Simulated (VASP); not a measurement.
## YF3 (Waimirite-(Y)): NMR shieldings

What are the shielding tensors of YF3 (Waimirite-(Y))? The cell has space group Pnma. The start is a cell from a database of measured crystal structures.

Method: LDA; plane waves and PAW (Y_sv, F), in the first sound run; inputs show where later runs differ, in VASP 6.6.1.

## (1) Starting point

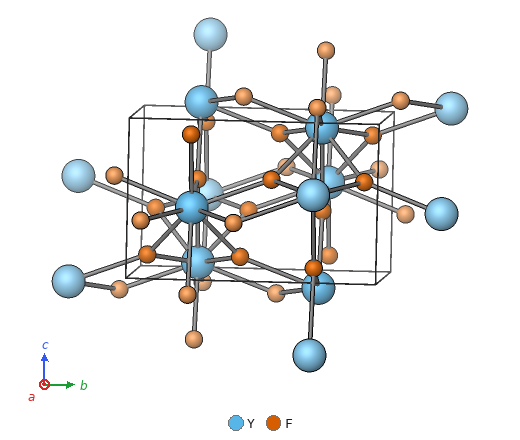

The starting structure, seen slightly off an axis (yttrium blue, fluorine orange). Some periodic images of atoms are drawn too.

Coordinates:

```xyz
16
Lattice="6.3537 0.0000 0.0000 0.0000 6.8545 0.0000 0.0000 0.0000 4.3953" Properties=species:S:1:pos:R:3 pbc="T T T"
Y     4.0200    5.1409    4.1355
Y     5.5106    1.7136    1.9379
Y     0.8431    5.1409    2.4574
Y     2.3337    1.7136    0.2598
F     1.0496    2.9865    1.6504
F     2.1272    3.8680    3.8481
F     4.2265    0.4407    0.5472
F     5.3041    6.4138    2.7449
F     5.3041    3.8680    2.7449
F     4.2265    2.9865    0.5472
F     2.1272    6.4138    3.8481
F     1.0496    0.4407    1.6504
F     3.0326    5.1409    1.7977
F     0.1442    1.7136    3.9953
F     6.2095    5.1409    0.4000
F     3.3211    1.7136    2.5976
```

## (2) Ground state

A ground-state run shows first whether the cell has a gap, which the response steps need; its size sets how fine their mesh has to be.

Input file INCAR:

```
SYSTEM = YF3
PREC = Accurate
ENCUT = 520
EDIFF = 1E-07
NELM = 100
ISMEAR = 0
SIGMA = 0.01
LREAL = .FALSE.
ALGO = Normal
GGA = CA
NBANDS = 80
LASPH = .TRUE.
LORBIT = 11
LWAVE = .FALSE.
LCHARG = .FALSE.
KPAR = 4
NCORE = 2
```

Input file POSCAR:

```
YF3
1.0
    6.3537000000      0.0000000000      0.0000000000
    0.0000000000      6.8545000000      0.0000000000
    0.0000000000      0.0000000000      4.3953000000
Y F
4 12
Direct
    0.6327000000      0.7500000000      0.9409000000
    0.8673000000      0.2500000000      0.4409000000
    0.1327000000      0.7500000000      0.5591000000
    0.3673000000      0.2500000000      0.0591000000
    0.1652000000      0.4357000000      0.3755000000
    0.3348000000      0.5643000000      0.8755000000
    0.6652000000      0.0643000000      0.1245000000
    0.8348000000      0.9357000000      0.6245000000
    0.8348000000      0.5643000000      0.6245000000
    0.6652000000      0.4357000000      0.1245000000
    0.3348000000      0.9357000000      0.8755000000
    0.1652000000      0.0643000000      0.3755000000
    0.4773000000      0.7500000000      0.4090000000
    0.0227000000      0.2500000000      0.9090000000
    0.9773000000      0.7500000000      0.0910000000
    0.5227000000      0.2500000000      0.5910000000
```

Input file KPOINTS:

```
Automatic mesh
0
Gamma
3 3 4
0 0 0
```

The projector-augmented-wave data sets are Y_sv and F (PBE family, release 64).

Command:

```console
mpirun -np 8 vasp_std
```

The program printed:

```text
[banner, memory and clock lines left out]
running    8 mpi-ranks, on    1 nodes
 distrk:  each k-point on    2 cores,    4 groups
 distr:  one band on    2 cores,    1 groups

 POSCAR found type information on POSCAR Y F
 POSCAR found :  2 types and      16 ions
|                                                                             |
|               ----> ADVICE to this user running VASP <----                  |
|                                                                             |
|     You enforced a specific xc type in the INCAR file but a different       |
|     [... a line on the potential file left out ...]
|     I HOPE YOU KNOW WHAT YOU ARE DOING!                                     |
|                                                                             |

 LDA part: xc-table for (Slater(with rela. corr.)+CA(PZ))
 , standard interpolation
 POSCAR, INCAR and KPOINTS ok, starting setup
 FFT: planning ... GRIDC
 FFT: planning ... GRID_SOFT
 FFT: planning ... GRID
 WAVECAR not read
 entering main loop
       N       E                     dE             d eps       ncg     rms          rms(c)
DAV:   2    -0.605667733272E+02   -0.10607E+04   -0.10239E+04  2264   0.425E+02
DAV:   3    -0.130719425559E+03   -0.70153E+02   -0.69856E+02  2384   0.104E+02
DAV:   4    -0.135604492711E+03   -0.48851E+01   -0.48791E+01  3200   0.179E+01
DAV:   5    -0.135666458788E+03   -0.61966E-01   -0.61954E-01  2280   0.262E+00    0.602E+01
DAV:   6    -0.124809009817E+03    0.10857E+02   -0.40518E+01  2160   0.249E+01    0.519E+01
DAV:   7    -0.124335541360E+03    0.47347E+00   -0.48802E+00  2896   0.707E+00    0.311E+01
DAV:   8    -0.124225526783E+03    0.11001E+00   -0.74343E-01  2240   0.415E+00    0.346E+00
DAV:   9    -0.124207896356E+03    0.17630E-01   -0.26485E-01  2336   0.201E+00    0.114E+00
DAV:  10    -0.124206109439E+03    0.17869E-02   -0.18633E-02  2224   0.628E-01    0.413E-01
DAV:  11    -0.124206635040E+03   -0.52560E-03   -0.38802E-03  2280   0.276E-01    0.186E-01
DAV:  12    -0.124206317530E+03    0.31751E-03   -0.98583E-04  2392   0.145E-01    0.710E-02
DAV:  13    -0.124206250279E+03    0.67251E-04   -0.48997E-04  2264   0.106E-01    0.387E-02
DAV:  14    -0.124206250484E+03   -0.20573E-06   -0.34685E-05  2648   0.276E-02    0.300E-02
DAV:  15    -0.124206249450E+03    0.10348E-05   -0.20529E-05  2208   0.178E-02    0.262E-02
DAV:  16    -0.124206248107E+03    0.13421E-05   -0.74773E-06  2328   0.134E-02    0.357E-03
DAV:  17    -0.124206248146E+03   -0.38184E-07   -0.82465E-07  2072   0.369E-03
   1 F= -.12420625E+03 E0= -.12420625E+03  d E =-.174814E-47
```

Elapsed: 32 s, on 8 MPI ranks of AMD EPYC 7R43, shared host; peak memory 1.7 GiB.

Lines that name or quote the potential files are left out of all logs, and their timing lines are given in words.

OUTCAR, selected parts (step 2):

```text
ion  position               nearest neighbor table
   1  0.633  0.750  0.941-   8 2.28   9 2.28  13 2.28  15 2.29   6 2.30  11 2.30  10 2.31   7 2.31
                            13 2.54   3 3.59   3 3.59   4 3.85   4 3.85   3 4.18   3 4.18   2 4.34
   2  0.867  0.250  0.441-   7 2.28  10 2.28  14 2.28  16 2.29   5 2.30  12 2.30   8 2.31   9 2.31
                            14 2.54   4 3.59   4 3.59   3 3.85   3 3.85   4 4.18   4 4.18   1 4.34
   3  0.133  0.750  0.559-   6 2.28  11 2.28  15 2.28  13 2.29   9 2.30   8 2.30   5 2.31  12 2.31
                            15 2.54   1 3.59   1 3.59   2 3.85   2 3.85   1 4.18   1 4.18   4 4.34
   4  0.367  0.250  0.059-   5 2.28  12 2.28  16 2.28  14 2.29  10 2.30   7 2.30  11 2.31   6 2.31
                            16 2.54   2 3.59   2 3.59   1 3.85   1 3.85   2 4.18   2 4.18   3 4.34
   5  0.165  0.436  0.376-   4 2.28   2 2.30   3 2.31
   6  0.335  0.564  0.876-   3 2.28   1 2.30   4 2.31
   7  0.665  0.064  0.124-   2 2.28   4 2.30   1 2.31
   8  0.835  0.936  0.624-   1 2.28   3 2.30   2 2.31
   9  0.835  0.564  0.624-   1 2.28   3 2.30   2 2.31
  10  0.665  0.436  0.124-   2 2.28   4 2.30   1 2.31
  11  0.335  0.936  0.876-   3 2.28   1 2.30   4 2.31
  12  0.165  0.064  0.376-   4 2.28   2 2.30   3 2.31
  13  0.477  0.750  0.409-   1 2.28   3 2.29   1 2.54
  14  0.023  0.250  0.909-   2 2.28   4 2.29   2 2.54
  15  0.977  0.750  0.091-   3 2.28   1 2.29   3 2.54
  16  0.523  0.250  0.591-   4 2.28   2 2.29   4 2.54

  LATTYP: Found a simple orthorhombic cell.
 ALAT       =     4.3953000000
 B/A-ratio  =     1.4455668555
 C/A-ratio  =     1.5595067458

 Subroutine GETGRP returns: Found  8 space group operations
 (whereof  2 operations were pure point group operations)

The static configuration has the point symmetry S_2 .
 The point group associated with its full space group is D_2h.

 Found     12 irreducible k-points:

   k-points           NKPTS =     12   k-points in BZ     NKDIM =     12   number of bands    NBANDS=     80

   dimension x,y,z NGX =    48 NGY =   54 NGZ =   36
   dimension x,y,z NGXF=    96 NGYF=  108 NGZF=   72

   ENCUT  =  520.0 eV  38.22 Ry    6.18 a.u.  11.81 12.74  8.17*2*pi/ulx,y,z

   NELECT =     128.0000    total number of electrons

 k-points in reciprocal lattice and weights: Automatic mesh
   0.00000000  0.00000000  0.00000000       0.028
   0.33333333  0.00000000  0.00000000       0.056
   0.00000000  0.33333333  0.00000000       0.056
   0.33333333  0.33333333  0.00000000       0.111
   0.00000000  0.00000000  0.25000000       0.056
   0.33333333  0.00000000  0.25000000       0.111
   0.00000000  0.33333333  0.25000000       0.111
   0.33333333  0.33333333  0.25000000       0.222
   0.00000000  0.00000000  0.50000000       0.028
   0.33333333  0.00000000  0.50000000       0.056
   0.00000000  0.33333333  0.50000000       0.056
   0.33333333  0.33333333  0.50000000       0.111

 average (electrostatic) potential at core
       1 -36.9529       2 -36.9529       3 -36.9529       4 -36.9529       5 -76.6096
       6 -76.6096       7 -76.6096       8 -76.6096       9 -76.6096      10 -76.6096
      11 -76.6096      12 -76.6096      13 -76.3293      14 -76.3293      15 -76.3293
      16 -76.3293

 E-fermi :  -0.6331

 k-point     1 :       0.0000    0.0000    0.0000
  band No.  band energies     occupation
    ...
     60      -1.0736      2.00000
     61      -0.8933      2.00000
     62      -0.8397      2.00000
     63      -0.8273      2.00000
     64      -0.7953      2.00000
     65       6.9184      0.00000
     66       7.3563      0.00000
     67       7.4185      0.00000
     68       7.5214      0.00000
     69       7.6867      0.00000
    ...

 k-point     2 :       0.3333    0.0000    0.0000
  band No.  band energies     occupation
    ...
     60      -0.9641      2.00000
     61      -0.9438      2.00000
     62      -0.8774      2.00000
     63      -0.8596      2.00000
     64      -0.8436      2.00000
     65       7.1540      0.00000
     66       7.3790      0.00000
     67       7.4851      0.00000
     68       7.6423      0.00000
     69       7.6960      0.00000
    ...

 k-point     3 :       0.0000    0.3333    0.0000
  band No.  band energies     occupation
    ...
     60      -1.0245      2.00000
     61      -1.0221      2.00000
     62      -1.0055      2.00000
     63      -0.9192      2.00000
     64      -0.8295      2.00000
     65       7.1351      0.00000
     66       7.2989      0.00000
     67       7.3528      0.00000
     68       7.5007      0.00000
     69       7.5546      0.00000
    ...

  Total       -8.6970473     -7.7947542     -7.7610201      0.0000000      0.0000000      0.0000000
  in kB      -72.7932999    -65.2412084    -64.9588577      0.0000000      0.0000000      0.0000000
  external PRESSURE =     -67.6644553 kB  Pullay stress =       0.0000000 kB

  energy-cutoff  :      520.00
  volume of cell :      191.42
      direct lattice vectors                 reciprocal lattice vectors
     6.353700000  0.000000000  0.000000000     0.157388608  0.000000000  0.000000000
     0.000000000  6.854500000  0.000000000     0.000000000  0.145889562  0.000000000
     0.000000000  0.000000000  4.395300000     0.000000000  0.000000000  0.227515755

 POSITION                                       TOTAL-FORCE (eV/Angst)
 -----------------------------------------------------------------------------------
      4.01999      5.14087      4.13554        -0.065717     -0.000000      0.002091
      5.51056      1.71362      1.93789         0.065717     -0.000000      0.002091
      0.84314      5.14087      2.45741        -0.065717     -0.000000     -0.002091
      2.33371      1.71362      0.25976         0.065717     -0.000000     -0.002091
      1.04963      2.98651      1.65044        -0.100743      0.053027      0.030857
      2.12722      3.86799      3.84809         0.100743     -0.053027      0.030857
      4.22648      0.44074      0.54721        -0.100743     -0.053027     -0.030857
      5.30407      6.41376      2.74486         0.100743      0.053027     -0.030857
      5.30407      3.86799      2.74486         0.100743     -0.053027     -0.030857
      4.22648      2.98651      0.54721        -0.100743      0.053027     -0.030857
      2.12722      6.41376      3.84809         0.100743      0.053027      0.030857
      1.04963      0.44074      1.65044        -0.100743     -0.053027      0.030857
      3.03262      5.14087      1.79768        -0.033749     -0.000000     -0.017360
      0.14423      1.71362      3.99533         0.033749     -0.000000     -0.017360
      6.20947      5.14087      0.39997        -0.033749     -0.000000      0.017360
      3.32108      1.71362      2.59762         0.033749     -0.000000      0.017360
 -----------------------------------------------------------------------------------
    total drift:                                0.000000      0.000000     -0.000000

  FREE ENERGIE OF THE ION-ELECTRON SYSTEM (eV)
  ---------------------------------------------------
  free  energy   TOTEN  =      -124.2062481457 eV

  energy  without entropy=     -124.2062481457  energy(sigma->0) =     -124.20624815

 total charge
# of ion       s       p       d       f       tot
--------------------------------------------------
    1        2.142   6.403   0.837   0.147   9.529
    2        2.142   6.403   0.837   0.147   9.529
    3        2.142   6.403   0.837   0.147   9.529
    4        2.142   6.403   0.837   0.147   9.529
    5        1.727   4.374   0.000   0.000   6.101
    6        1.727   4.374   0.000   0.000   6.101
    7        1.727   4.374   0.000   0.000   6.101
    8        1.727   4.374   0.000   0.000   6.101
    9        1.727   4.374   0.000   0.000   6.101
   10        1.727   4.374   0.000   0.000   6.101
   11        1.727   4.374   0.000   0.000   6.101
   12        1.727   4.374   0.000   0.000   6.101
   13        1.725   4.357   0.000   0.000   6.082
   14        1.725   4.357   0.000   0.000   6.082
   15        1.725   4.357   0.000   0.000   6.082
   16        1.725   4.357   0.000   0.000   6.082
--------------------------------------------------
tot         29.286  78.030   3.348   0.586 111.251

[... 3 further parts left out ...]
```

The gap is read on the k-mesh alone, so it is an upper bound where the band edges lie off the mesh. The PAW data sets were made with PBE, though LDA sets exist; this is a small mismatch.

A gap read on the k-mesh alone can miss the band edges.

This step gave:

```yaml
free_energy_toten: -124.2062 eV
fermi_energy: -0.6331 eV
pressure: -6.766 GPa
gap_on_the_k_mesh: 7.652 eV
least_direct_gap_on_the_k_mesh: 7.714 eV
```

The cell has a gap of 7.65 eV on this mesh and a pressure of -6.8 GPa, which holds the misfit of the given cell and coordinates with this functional, and any error of cutoff, mesh and data sets. Spin-orbit coupling is left out, which can shift or reorder these edges. Forces of up to 0.12 eV/Å remain in these settings, with PBE data sets under LDA.

(Continued in part 2 of 3.)

[Lines on the potential files, build, host, timing and source positions are cut from VASP's logs without a mark.]

[Logs are printed without paths, hosts, clocks, repeated set-up lines and the standing remarks that a program may print on its own settings, such as how far it seeks lower states.]

[Hosts, paths, dates, database ids (printed as entryN), source tags and the programs' standing remarks are cut or masked in the printed files.]
